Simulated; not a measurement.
# Mo3W2: from a guess to a relaxed structure, part 3 of 4

Where does this trial cell of Mo3W2 go when cell and atoms are let free?

DFT PBE, scalar-relativistic, plane waves, PAW. The steps go on from the part before.

## 4. Spin check on a coarse mesh

Input file input.yaml:

```yaml
crystal:
  lattice:
    - [1.4961927734, 0.8638273005, 10.5149336633]
    - [-1.4961927734, 0.8638273005, 10.5149336633]
    - [0.0, -1.727654601, 10.5149336633]
  atoms:
    - { symbol: Mo, position: [0.3994286922, 0.3994286922, 0.3994286922], spin: 1.0 }
    - { symbol: Mo, position: [0.0, 0.0, 0.0], spin: 1.0 }
    - { symbol: Mo, position: [0.6005713078, 0.6005713078, 0.6005713078], spin: 1.0 }
    - { symbol: W, position: [0.2003958537, 0.2003958537, 0.2003958537] }
    - { symbol: W, position: [0.7996041463, 0.7996041463, 0.7996041463] }
basis:
  ecutwfc: 420
kpoints:
  mp_grid: { grid: [6, 6, 6] }
hamiltonian:
  xc: pbe
scf:
  occupations: { method: gaussian, width: 0.1 }
  lower_state_search: "off"
output:
  forces: true
  stress: true
  eigenvalues: true
  populations: true
magnetization:
  spin_polarized: true
```

Launch:

```sh
$ dft run input.yaml --threads 1 --pin off --max-ram 2560MiB --backend cpu --events-out ev --progress --plain --runs-dir out
```

What it wrote (excerpt; [...] marks lines left out):

```text
[...]
SCF converged after 15 iterations
Magnetization: 0.0000 μB (35.0000 up, 35.0000 down)
Absolute magnetization: 0.0000 μB (∫|ρ↑−ρ↓|, with the PAW one-centre terms)
Spin contamination: 0.0000 ħ² per cell (⟨S²⟩ above its minimum at these occupations)
[...]
        0.000000      -0.034070       0.000000
        0.000000      -0.000000      -0.353813
  P = ⅓ Tr σ = -0.1407 GPa (-1.407 kbar)
--- Band table (eV; the first three rows and the last of 64) ---
[...]
--- Löwdin populations: 5 sites ---
  site symbol       q [e]    m [muB]
     0     Mo     14.0056     0.0000
     1     Mo     13.9623    -0.0000
     2     Mo     14.0056     0.0000
     3      W     13.7929     0.0000
     4      W     13.7929     0.0000
  spilling = 0.006295 (of n_electrons = 70.000000)
```

Wall time 14 s (1 thread of Intel Xeon 6975P-C (Granite Rapids), shared host); peak memory 0.49 GiB.

By site:

```
atom  Löwdin electrons
 Mo1             14.01
 Mo2             13.96
 Mo3             14.01
  W4             13.79
  W5             13.79
```

The Löwdin counts miss 0.44 of the 70 electrons, which the atomic orbitals do not span, so they are no charges.

The same cell is solved with trial moments on Mo. The largest site moment that stays is 0.00 μB and the cell's total 0.00 μB. The workflow keeps spin only above 0.25 μB on a site, so the next run goes without spin.

## 5. Final relaxation

The end of the coarse run is made exact in the group found at a tolerance of 0.06 Å and reduced to its primitive cell.

Input file input.yaml:

```yaml
crystal:
  lattice:
    - [1.4961927734, 0.8638273005, 10.5149336633]
    - [-1.4961927734, 0.8638273005, 10.5149336633]
    - [0.0, -1.727654601, 10.5149336633]
  atoms:
    - { symbol: Mo, position: [0.3994286922, 0.3994286922, 0.3994286922] }
    - { symbol: Mo, position: [0.0, 0.0, 0.0] }
    - { symbol: Mo, position: [0.6005713078, 0.6005713078, 0.6005713078] }
    - { symbol: W, position: [0.2003958537, 0.2003958537, 0.2003958537] }
    - { symbol: W, position: [0.7996041463, 0.7996041463, 0.7996041463] }
basis:
  ecutwfc: 420
kpoints:
  mp_grid: { grid: [12, 12, 12] }
hamiltonian:
  xc: pbe
scf:
  occupations: { method: gaussian, width: 0.1 }
output:
  forces: true
  stress: true
  eigenvalues: true
  write_density: true
  write_potential: true
  elf: true
  volumetric_format: npy
relax:
  adjacent_minimum: "off"
  f_tol: 0.01
  max_steps: 80
  cell: { stress_tol: 0.05 }
```

Launch:

```sh
$ dft run input.yaml --threads 1 --pin off --max-ram 2560MiB --backend cpu --events-out ev --progress --plain --runs-dir out
```

What it wrote:

```text
Warning: RAYON_NUM_THREADS=1 ignored (pool sized by the plan → 1); use --threads N
basis.fft_grid_basis auto: the FFT boxes are laid along the combinations [[1, -1, 0], [0, 1, 0], [0, -1, 1]] of the cell's own vectors, 2.992, 10.656 and 2.992 Å long. The dense box has 24×72×24 points. Along the cell's own vectors, as sized, it would have 72×72×72, 9.00 times as many. Of the 12 symmetry operations that the crystal satisfies within crystal.symmetry.tolerance (time reversal apart; of a slab, those that keep its plane) the dense box along the cell's own vectors carries 12, and the one as laid loses 8 of those. basis.fft_grid_basis: typed keeps the cell's own vectors: state it where this run's energies or levels are differenced outside the engine with another run's, or held beside a run that keeps those vectors. Those combinations have planes normal to reciprocal vector 3, as the cell's own vectors have. Each planar average written beside output.write_density, output.write_potential has a row for each plane of the box: 24. The volumetric files lie along those combinations, not along the cell's own vectors: a cube or XSF file states them, and fields.json those of NumPy files.
Engine: dft, x86_64-unknown-linux-gnu
Pseudopotentials: kind: paw
Pseudopotential: Mo, paw, valence charge 14, recommended cutoff 420 eV (normal), Mo.paw
Pseudopotential: W, paw, valence charge 14, recommended cutoff 420 eV (normal), W.paw
Functional definition: PBE
  parameter kappa = 0.804
  parameter beta = 0.06672455060314922
  exchange = pbe_x(kappa = kappa, mu = beta*pi^2/3)
  correlation = pbe_c(beta = beta)
Crystal: 5 atoms, lattice volume = 81.540 Å³
Basis set: ecut = 420 eV, 1559 PW (Γ), FFT grids on a1−a2, a2, −a2+a3, exchange–correlation on 48×144×48 points (8 copies of the dense FFT grid, shifted against one another)
Bands: 42, of which v1, the nominal top of the filled ones, is band 35 counted from 1 (34 counted from 0)
Symmetry: 12 space group operations
Space group: R-3m (ITA 166), of the structure as read, at distance tolerance 4.3e-5 Å
k-points: 189 of 1728
Non-local potential: Mo, projectors of the file, l = 0: 3, l = 1: 2, l = 2: 2, l = 3: 1
Non-local potential: W, projectors of the file, l = 0: 3, l = 1: 2, l = 2: 2, l = 3: 1
PAW form: soft (Blöchl's): semilocal exchange-correlation on the pseudo side does not see the compensation charge
PAW one-centre angular grid: Mo, 590 points (default); XC on 64 Gauss nodes
PAW one-centre angular grid: W, 590 points (default); XC on 64 Gauss nodes
Initial density: superposition of atomic densities (neutral atoms: chi_scale 0, normalization atom), corrected by the library's trained network
Initial wavefunctions: pseudopotential atomic-orbital guess
Functional: x = pbe(κ = 0.804, μ = 0.2195149727645171), c = pbe(β = 0.06672455060314922)
SCF iter   1: F=—  HF=-35635.792464 eV  |F-HF|=—  |Δ(HF+E_count)|=         —  Δρ=5.55e-3  dr2=1.76e-2  ethr=1.77e-3  ⟨swp⟩=4.4  Hψ=29861  notcnv=0
preconditioner: auto → Kerker (q_TF=auto, 2.660 Å⁻¹)  [metal: Δε(μ)=0.002 eV  Ē_g=4.228 eV  σ=0.100 eV  W_gap=0.01  n_scr=32 (ndim 8)  ℏωp=22.5 eV  f_vac=0.000  D(μ)=4.16/eV (n_scr^D=46)]
SCF iter   2: F=—  HF=-35635.790496 eV  |F-HF|=—  |Δ(HF+E_count)|=   1.97e-3  Δρ=2.96e-3  dr2=5.75e-3  ethr=2.52e-5  ⟨swp⟩=1.1  Hψ=9485  notcnv=0
SCF iter   3: F=—  HF=-35635.790001 eV  |F-HF|=—  |Δ(HF+E_count)|=   4.95e-4  Δρ=2.72e-4  dr2=5.16e-5  ethr=8.21e-6  ⟨swp⟩=2.4  Hψ=12270  notcnv=0
SCF iter   4: F=—  HF=-35635.790012 eV  |F-HF|=—  |Δ(HF+E_count)|=   1.11e-5  Δρ=5.77e-5  dr2=4.44e-6  ethr=7.37e-8  ⟨swp⟩=2.0  Hψ=10477  notcnv=0
SCF iter   5: F=—  HF=-35635.790012 eV  |F-HF|=—  |Δ(HF+E_count)|=   3.95e-7  Δρ=1.31e-5  dr2=1.12e-7  ethr=6.34e-9  ⟨swp⟩=1.9  Hψ=9831  notcnv=0
SCF iter   6: F=-35635.790012 eV  HF=-35635.790012 eV  |F-HF|=1.81e-9  |Δ(HF+E_count)|=   2.05e-8  Δρ=2.51e-6  dr2=5.21e-9  ethr=1.43e-10  ⟨swp⟩=10.8  Hψ=48851  notcnv=0
SCF 1 converged in 6 iterations: F = -35635.790012 eV  dr2 = 5.21e-9
relax step   1: F+E_penalty+E_count = -35635.79001187 eV  Δ(F+E_penalty+E_count) = +0.000e0 eV  max|allowed force component| = 6.001e-2 eV/Å  Δτ_max = 0.0000 Å  P = +0.740 GPa  Ω = 81.540 Å³  (6 SCF iters, dr2 threshold 1.00e-7 eV, accepted)
Crystal: 5 atoms, lattice volume = 82.959 Å³
Basis set: ecut = 420 eV, 1607 PW (Γ), FFT grids on a1−a2, a2, −a2+a3, exchange–correlation on 48×144×48 points (8 copies of the dense FFT grid, shifted against one another)
Initial density: handed on by an earlier stage of this run
Initial wavefunctions: those handed on with the density
iter 1 solved again at ethr=1.27e-5 eV; its pass at ethr=3.10e-3 eV (dr2=8.87e-3 eV) is discarded
SCF iter   1: F=—  HF=-35635.776332 eV  |F-HF|=—  |Δ(HF+E_count)|=         —  Δρ=2.70e-3  dr2=8.82e-3  ethr=1.27e-5  ⟨swp⟩=1.8  Hψ=39281  notcnv=0
preconditioner: auto → Kerker (q_TF=auto, 2.652 Å⁻¹)  [metal: Δε(μ)=0.001 eV  Ē_g=4.177 eV  σ=0.100 eV  W_gap=0.01  n_scr=32 (ndim 8)  ℏωp=22.3 eV  f_vac=0.000  D(μ)=4.07/eV (n_scr^D=44)]
SCF iter   2: F=—  HF=-35635.775870 eV  |F-HF|=—  |Δ(HF+E_count)|=   4.63e-4  Δρ=1.61e-3  dr2=3.14e-3  ethr=1.26e-5  ⟨swp⟩=1.0  Hψ=7938  notcnv=0
SCF iter   3: F=—  HF=-35635.775604 eV  |F-HF|=—  |Δ(HF+E_count)|=   2.65e-4  Δρ=1.62e-4  dr2=1.91e-5  ethr=4.49e-6  ⟨swp⟩=2.2  Hψ=11163  notcnv=0
SCF iter   4: F=—  HF=-35635.775637 eV  |F-HF|=—  |Δ(HF+E_count)|=   3.31e-5  Δρ=2.70e-5  dr2=1.06e-6  ethr=2.72e-8  ⟨swp⟩=2.0  Hψ=10723  notcnv=0
iter 5 did not close the SCF: its close was put off for the readings that it lacked (scf_convergence_deferred on its scf_iter line)
SCF iter   5: F=-35635.775637 eV  HF=-35635.775637 eV  |F-HF|=2.79e-8  |Δ(HF+E_count)|=   7.29e-8  Δρ=8.53e-6  dr2=6.36e-8  ethr=1.51e-9  ⟨swp⟩=1.2  Hψ=8083  notcnv=0
SCF iter   6: F=-35635.775637 eV  HF=-35635.775637 eV  |F-HF|=3.90e-9  |Δ(HF+E_count)|=   1.41e-8  Δρ=1.70e-6  dr2=5.37e-9  ethr=9.08e-11  ⟨swp⟩=6.5  Hψ=47652  notcnv=0
the search or the solves at the SCF's close seem to have found levels that the self-consistency loop had missed (the run counts 1). By its estimate they hold under 1e-12 electrons; where the run keeps them, the occupations were computed again with them
SCF 2 converged in 6 iterations: F = -35635.775637 eV  dr2 = 5.37e-9
relax step   2: F+E_penalty+E_count = -35635.77563718 eV  Δ(F+E_penalty+E_count) = +1.437e-2 eV  max|allowed force component| = 9.259e-2 eV/Å  Δτ_max = 0.0122 Å  P = -3.221 GPa  Ω = 82.959 Å³  energy of the carried Pulay correction = -4.740e-4 eV  (6 SCF iters, dr2 threshold 5.00e-7 eV, rejected (line search))
Crystal: 5 atoms, lattice volume = 81.880 Å³
iter 1 solved again at ethr=7.15e-6 eV; its pass at ethr=3.10e-3 eV (dr2=5.01e-3 eV) is discarded
SCF iter   1: F=—  HF=-35635.793107 eV  |F-HF|=—  |Δ(HF+E_count)|=         —  Δρ=1.84e-3  dr2=5.10e-3  ethr=7.15e-6  ⟨swp⟩=2.0  Hψ=41575  notcnv=0
preconditioner: auto → Kerker (q_TF=auto, 2.658 Å⁻¹)  [metal: Δε(μ)=0.002 eV  Ē_g=4.218 eV  σ=0.100 eV  W_gap=0.01  n_scr=32 (ndim 8)  ℏωp=22.5 eV  f_vac=0.000  D(μ)=4.11/eV (n_scr^D=46)]
SCF iter   2: F=—  HF=-35635.792874 eV  |F-HF|=—  |Δ(HF+E_count)|=   2.33e-4  Δρ=1.10e-3  dr2=1.81e-3  ethr=7.15e-6  ⟨swp⟩=1.0  Hψ=7938  notcnv=0
SCF iter   3: F=—  HF=-35635.792738 eV  |F-HF|=—  |Δ(HF+E_count)|=   1.36e-4  Δρ=1.11e-4  dr2=7.50e-6  ethr=2.59e-6  ⟨swp⟩=2.1  Hψ=10790  notcnv=0
SCF iter   4: F=—  HF=-35635.792760 eV  |F-HF|=—  |Δ(HF+E_count)|=   2.23e-5  Δρ=1.76e-5  dr2=5.12e-7  ethr=1.07e-8  ⟨swp⟩=2.0  Hψ=11057  notcnv=0
SCF iter   5: F=—  HF=-35635.792760 eV  |F-HF|=—  |Δ(HF+E_count)|=   6.67e-7  Δρ=5.32e-6  dr2=2.46e-8  ethr=7.32e-10  ⟨swp⟩=2.6  Hψ=12001  notcnv=0
SCF iter   6: F=—  HF=-35635.792759 eV  |F-HF|=—  |Δ(HF+E_count)|=   4.34e-9  Δρ=8.83e-7  dr2=5.52e-10  ethr=3.51e-11  ⟨swp⟩=2.4  Hψ=12683  notcnv=0
SCF iter   7: F=-35635.792759 eV  HF=-35635.792759 eV  |F-HF|=0.00e0  |Δ(HF+E_count)|=  3.64e-11  Δρ=1.77e-7  dr2=1.74e-11  ethr=1.00e-12  ⟨swp⟩=6.7  Hψ=37886  notcnv=0
SCF 3 converged in 7 iterations: F = -35635.792759 eV  dr2 = 1.74e-11
relax step   3: F+E_penalty+E_count = -35635.79275950 eV  Δ(F+E_penalty+E_count) = -2.748e-3 eV  max|allowed force component| = 2.256e-2 eV/Å  Δτ_max = 0.0038 Å  P = -0.205 GPa  Ω = 81.880 Å³  energy of the carried Pulay correction = -1.141e-4 eV  (7 SCF iters, accepted)
[... 12 lines left out ...]
relax step   4: F+E_penalty+E_count = -35635.79284189 eV  Δ(F+E_penalty+E_count) = -8.239e-5 eV  max|allowed force component| = 1.510e-2 eV/Å  Δτ_max = 0.0007 Å  P = -0.097 GPa  Ω = 81.847 Å³  energy of the carried Pulay correction = -1.030e-4 eV  (6 SCF iters, dr2 threshold 2.51e-7 eV, accepted)
[... 11 lines left out ...]
relax step   5: F+E_penalty+E_count = -35635.79287991 eV  Δ(F+E_penalty+E_count) = -3.802e-5 eV  max|allowed force component| = 4.830e-3 eV/Å  Δτ_max = 0.0009 Å  P = +0.007 GPa  Ω = 81.813 Å³  energy of the carried Pulay correction = -9.190e-5 eV  (6 SCF iters, accepted)
Initial wavefunctions: pseudopotential atomic-orbital guess (no wavefunctions were taken with the density)
iter 1 solved again at ethr=6.48e-9 eV; its pass at ethr=3.10e-3 eV (dr2=4.54e-6 eV) is discarded
SCF iter   1: F=—  HF=-35635.792955 eV  |F-HF|=—  |Δ(HF+E_count)|=         —  Δρ=5.18e-5  dr2=7.09e-8  ethr=6.48e-9  ⟨swp⟩=4.0  Hψ=54309  notcnv=0
preconditioner: auto → Kerker (q_TF=auto, 2.658 Å⁻¹)  [metal: Δε(μ)=0.007 eV  Ē_g=4.223 eV  σ=0.100 eV  W_gap=0.04  n_scr=32 (ndim 8)  ℏωp=22.5 eV  f_vac=0.000  D(μ)=4.11/eV (n_scr^D=46)]
SCF iter   2: F=—  HF=-35635.792983 eV  |F-HF|=—  |Δ(HF+E_count)|=   2.78e-5  Δρ=2.64e-5  dr2=1.83e-8  ethr=1.01e-10  ⟨swp⟩=2.2  Hψ=11065  notcnv=0
SCF iter   3: F=—  HF=-35635.792984 eV  |F-HF|=—  |Δ(HF+E_count)|=   9.73e-7  Δρ=5.80e-7  dr2=8.34e-11  ethr=2.61e-11  ⟨swp⟩=2.0  Hψ=14575  notcnv=0
iter 4 did not close the SCF: its close was put off for the readings that it lacked (scf_convergence_deferred on its scf_iter line)
SCF iter   4: F=-35635.792984 eV  HF=-35635.792984 eV  |F-HF|=7.28e-12  |Δ(HF+E_count)|=  1.02e-10  Δρ=1.21e-7  dr2=4.65e-12  ethr=1.00e-12  ⟨swp⟩=1.0  Hψ=7938  notcnv=0
iter 5 did not close the SCF: its close was put off for the readings that it lacked (scf_convergence_deferred on its scf_iter line)
SCF iter   5: F=-35635.792984 eV  HF=-35635.792984 eV  |F-HF|=0.00e0  |Δ(HF+E_count)|=    0.00e0  Δρ=1.31e-8  dr2=1.15e-13  ethr=1.00e-12  ⟨swp⟩=1.0  Hψ=7938  notcnv=0
iter 6 did not close the SCF: its close was put off for the readings that it lacked (scf_convergence_deferred on its scf_iter line)
SCF iter   6: F=-35635.792984 eV  HF=-35635.792984 eV  |F-HF|=0.00e0  |Δ(HF+E_count)|=    0.00e0  Δρ=2.84e-9  dr2=7.77e-15  ethr=1.00e-12  ⟨swp⟩=1.0  Hψ=7938  notcnv=0
iter 7 did not close the SCF: its close was put off for the readings that it lacked (scf_convergence_deferred on its scf_iter line)
SCF iter   7: F=-35635.792984 eV  HF=-35635.792984 eV  |F-HF|=7.28e-12  |Δ(HF+E_count)|=    0.00e0  Δρ=6.55e-10  dr2=5.99e-16  ethr=1.00e-12  ⟨swp⟩=1.0  Hψ=7938  notcnv=0
SCF iter   8: F=-35635.792984 eV  HF=-35635.792984 eV  |F-HF|=1.46e-11  |Δ(HF+E_count)|=  7.28e-12  Δρ=2.09e-10  dr2=3.06e-17  ethr=1.00e-12  ⟨swp⟩=2.0  Hψ=19435  notcnv=0
SCF 6 converged in 8 iterations: F = -35635.792984 eV  dr2 = 3.06e-17
relax step   6: F+E_penalty+E_count = -35635.79298361 eV  Δ(F+E_penalty+E_count) = -1.037e-4 eV  max|allowed force component| = 4.831e-3 eV/Å  Δτ_max = 0.0000 Å  P = +0.007 GPa  Ω = 81.813 Å³  stress off target by 1.29e-2 GPa  SCF on the basis re-selected at this cell (its energy is not comparable with the rows above)  (8 SCF iters)
basis re-selected at this cell: Δ(F+E_penalty+E_count) = -1.037e-4 eV, ΔP = -0.000 GPa vs the last step (what re-selecting the basis moved, of the pressure what is left beyond the Pulay correction that the steps carried, after the strain that the cell walked since its last selection, with what the two solves' SCF thresholds leave and, on support functions, any second-order correction that the steps lacked; it is no measure of the basis error at this ecutwfc). This SCF's stress stands 1.29e-2 GPa from its target on what of the cell is left free (relax.cell.stress_tol is 5.00e-2 GPa) and its largest allowed force component is 4.83e-3 eV/Å (relax.f_tol is 1.00e-2 eV/Å): within both
SCF converged after 8 iterations
Free energy (F): -35635.792984 eV
Harris-Foulkes:  -35635.792984 eV  (|F-HF|=1.46e-11)
Internal energy: -35635.772418 eV  (E = F + TS)
E sigma→0 (E₀):  -35635.782701 eV
Entropy (-TS):   -0.020565 eV (-4.113 meV/atom)
Fermi energy:    20.533527 eV
--- Per-component energies (eV) ---
  E_band       = -389.514470
  E_kinetic    = 2219.678790
  E_local      = -3746.557582  (includes V_loc(G=0)·N_el)
  E_nonlocal   = 430.798080
  E_hartree    = 1275.341815
  E_xc         = -1082.603831
  E_vxc        = -1162.334270  (∫ρ·V_xc dr)
  E_paw        = -26728.803105  (= ΣΔE_a)
  E_vpaw       = -681.783124  (= ΣTr[D̂ρ^β])
  E_aug_tail   = 0.000005  (compensation charges beyond the density's cutoff)
  E_ewald      = -8003.626592
  E_smearing   = -0.020565  (= −TS)
  E_closure    = 0.000000  (closes the sum)
  Σ components = -35635.792984   (vs F -35635.792984, Δ=0.00e0)
--- Forces (eV/Å), atoms counted from 1 ---
  atom   1  Mo     0.00000000    -0.00000000    -0.00413416
  atom   2  Mo     0.00000000     0.00000000    -0.00000000
  atom   3  Mo    -0.00000000     0.00000000     0.00413416
  atom   4  W     -0.00000000     0.00000000    -0.00483109
  atom   5  W      0.00000000    -0.00000000     0.00483109
  max |Σ_I F_I| component: 2.60e-18 eV/Å
--- Stress (GPa, compression-positive) ---
        0.004023       0.000000      -0.000000
        0.000000       0.004023       0.000000
       -0.000000       0.000000       0.012894
  P = ⅓ Tr σ = 0.0070 GPa (0.070 kbar)
--- Band table (eV; the first three rows and the last of 189) ---
  k-point 0: bands = ["-53.3149", "-53.2282", "-40.4414", "-40.2908", "-40.1712", "-17.9563", "-17.3292", "-17.3292", "-17.2551", "-17.1807", "-17.1807", "-15.0009", "-14.3976", "-14.2063", "-14.2063", "-14.0637", "-14.0637", "-13.9459", "-13.9459", "-13.8318", "12.2796", "14.3863", "14.7355", "15.5813", "15.7647", "18.5242", "18.5242", "18.9992", "18.9992", "19.1056", "19.1056", "19.7794", "19.7794", "19.8378", "19.8378", "19.8482", "19.8613", "21.4693", "21.5704", "21.5704", "21.6654", "21.6654"]
  k-point 1: bands = ["-53.3112", "-53.2271", "-40.4326", "-40.2859", "-40.1703", "-17.9445", "-17.3996", "-17.3418", "-17.2283", "-17.2133", "-17.1860", "-14.9882", "-14.4337", "-14.2220", "-14.2160", "-14.1110", "-14.0727", "-13.9730", "-13.9487", "-13.8282", "12.5094", "14.5761", "14.9315", "15.7588", "15.9391", "18.4484", "18.6084", "18.7298", "18.8772", "18.9562", "19.0654", "19.1427", "19.3124", "19.7330", "20.0926", "20.5040", "20.5868", "21.0445", "21.0898", "21.2939", "21.5112", "21.5305"]
  k-point 2: bands = ["-53.3007", "-53.2243", "-40.4077", "-40.2724", "-40.1686", "-17.9143", "-17.5303", "-17.3753", "-17.3106", "-17.2044", "-17.2014", "-14.9550", "-14.5337", "-14.2632", "-14.2615", "-14.2188", "-14.0975", "-14.0259", "-13.9578", "-13.8366", "13.1539", "15.0666", "15.4205", "16.1403", "16.4462", "17.9591", "18.1878", "18.2865", "18.5062", "18.5539", "18.8290", "19.5265", "19.5676", "19.8891", "20.1980", "20.3352", "20.4787", "20.6768", "20.9763", "21.0896", "21.4766", "21.7661"]
  k-point 188: bands = ["-53.3149", "-53.2282", "-40.4414", "-40.2909", "-40.1712", "-17.9571", "-17.3292", "-17.3292", "-17.2533", "-17.1807", "-17.1807", "-15.0106", "-14.3821", "-14.2064", "-14.2064", "-14.0635", "-14.0635", "-13.9460", "-13.9460", "-13.8387", "12.3960", "13.7847", "15.0969", "15.7687", "15.8279", "18.8050", "18.8050", "18.8279", "18.8279", "19.0044", "19.0044", "19.6566", "19.6566", "19.6968", "19.6968", "20.0376", "20.0786", "20.8371", "20.8876", "22.1952", "22.1952", "22.3188"]
--- Relaxed structure (5 steps of the walk, 4 accepted, 1 SCFs on fresh bases) ---
  F+E_penalty+E_count = -35635.79298361 eV   max|allowed force component| = 4.831e-3 eV/Å   (the final SCF, on the basis selected at the relaxed cell)
  cell:  # Å, volume = 81.8134 Å³
    - [1.5014201420704998, 0.8668453231911293, 10.476816812894757]
    - [-1.5014201420704998, 0.8668453231911293, 10.476816812894757]
    - [-3.113376730468026e-34, -1.7336906463822586, 10.476816812894757]
  atoms:
    - { symbol: Mo, position: [0.39925566937772766, 0.39925566937772766, 0.39925566937772766] }
    - { symbol: Mo, position: [7.217749013374784e-21, 7.217749013374853e-21, 7.217749013374764e-21] }
    - { symbol: Mo, position: [0.6007443306222723, 0.6007443306222723, 0.6007443306222723] }
    - { symbol: W, position: [0.20051718656131062, 0.20051718656131062, 0.20051718656131062] }
    - { symbol: W, position: [0.7994828134386894, 0.7994828134386894, 0.7994828134386894] }
```

It took 1.9 min on 1 thread of Intel Xeon 6975P-C (Granite Rapids), shared host; peak memory 0.74 GiB.

Relaxation path:

```csv
step,E - E(step 1) (eV/cell),largest force component (eV/Å),pressure (GPa),volume (Å³)
1,0.0000,0.0600,0.74,81.54
2,0.0144,0.0926,-3.22,82.96
3,-0.0027,0.0226,-0.21,81.88
4,-0.0028,0.0151,-0.10,81.85
5,-0.0029,0.0048,0.01,81.81
6,-0.0030,0.0048,0.01,81.81
```

Step 1 is the start. Step 6 repeats the geometry before it on a plane-wave basis chosen anew for that cell, so its energy need not be comparable with the rows above. Step 2 was tried and not accepted.

Lengths and angles in the start's conventional setting:

|  | before | after | change |
| --- | --- | --- | --- |
| a (Å) | 2.992 | 3.003 | +0.3 % |
| b (Å) | 2.992 | 3.003 | +0.3 % |
| c (Å) | 31.545 | 31.430 | -0.4 % |
| volume (Å³/atom) | 16.31 | 16.36 | +0.3 % |
| shortest distance (Å) | 2.708 | 2.702 | -0.2 % |
| space group (0.01 Å) | R-3m | R-3m | same |

The run keeps the 12 symmetry operations of the start, so it could not have lowered the symmetry.

The maps below are laid out on this run's own conventional cell (a, b, c = 3.003, 3.003, 31.430 Å).

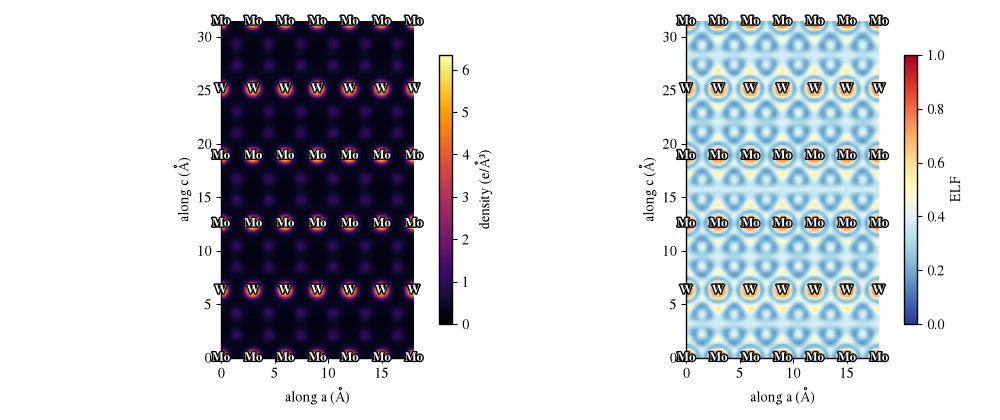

Density (left) and ELF (right) in a lattice plane of the grid's cell (edges 3.00 and 31.43 Å, at 0.000 of the third edge), which holds Mo and W. Only atoms in the plane are labelled. Both are smooth fields of the valence electrons: close to the nuclei they are not physical.

Maxima of ELF outside the ion cores: 0.56 between the atoms, 1.7 Å from W.

(Continued in part 4 of 4.)
